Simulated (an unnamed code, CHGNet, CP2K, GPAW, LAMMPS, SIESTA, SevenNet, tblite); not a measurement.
# Which run comes nearest? Annealed particle of LiCl with 30 % Na on Li sites (108 atoms)

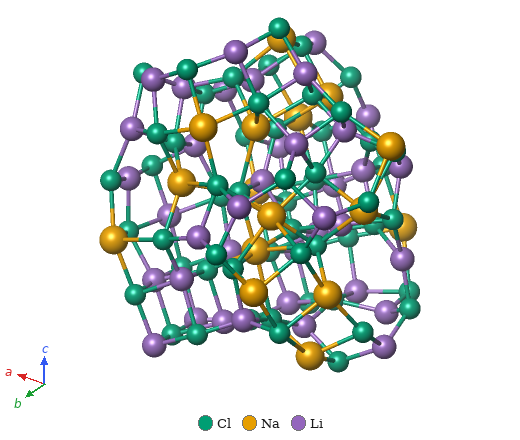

The cell (chlorine teal, sodium orange, lithium purple).

The cell holds 108 atoms: 54 Cl, 16 Na and 38 Li. Cell: a = 24.972 Å, b = 24.628 Å, c = 24.947 Å, α = 90.0°, β = 90.0°, γ = 90.0°. It derives from LiCl (rocksalt LiCl). 1 sphere(s) of radius 7.77 Å cut from rocksalt LiCl (a = 5.25 Å), 30 % of Li replaced at random by Na, in vacuum, ions removed to neutrality; annealed 20 ps at 610 K with the Lennard-Jones and Coulomb ion parameters for SPC/E (Joung and Cheatham, J. Phys. Chem. B 112, 9020 (2008)), full charges, cooled to 300 K. Vacuum lies along a, b and c.

Geometry: as built.

The reference, a calculation:

* method: Kohn-Sham DFT, PBE, PAW, plane waves (unnamed code); cutoff 420 eV, Γ point, fermi-dirac smearing of 0.05 eV; PAW set soft_2
* r.m.s. force component: 0.1993 eV/Å
* longest force: 0.9358 eV/Å
* gap (highest filled to lowest empty level): 4.443 eV
* SCF cycles: 7
* time: 68 s on 16 threads of Arm Neoverse V2, shared host
* CPU time: 17 min

Runs, in no order:
A. SIESTA PBE, DZP, shift 0.01 Ry, mesh 500 Ry: Kohn-Sham DFT, PBE, PseudoDojo 0.4.1 norm-conserving pseudopotentials (converted to PSML), numerical atomic orbitals (DZP), diagonalisation
B. CHGNet r2SCAN potential: machine-learned interatomic potential CHGNet r2SCAN, trained on r2SCAN plane-wave data
C. GPAW PBE, LCAO dzp, h 0.25 Å: Kohn-Sham DFT, PBE, PAW, atomic orbitals (dzp)

Q: Order them from the smallest to the largest r.m.s. force difference.

C, A, B.

```
                                           run  Δ force, r.m.s. (meV/Å)  share of r.m.s. force (%)
               C. GPAW PBE, LCAO dzp, h 0.25 Å                     43.9                       22.0
A. SIESTA PBE, DZP, shift 0.01 Ry, mesh 500 Ry                     63.3                       31.7
                    B. CHGNet r2SCAN potential                      116                       58.0
```

The network of bonds at the start is that of the classical potential that made the cell, and needn't be the one that DFT or experiment would give.

[Logs are printed without paths, hosts, clocks, repeated set-up lines and the standing remarks that a program may print on its own settings, such as how far it seeks lower states.]

[Hosts, paths, dates, database ids (printed as entryN), source tags and the programs' standing remarks are cut or masked in the printed files.]
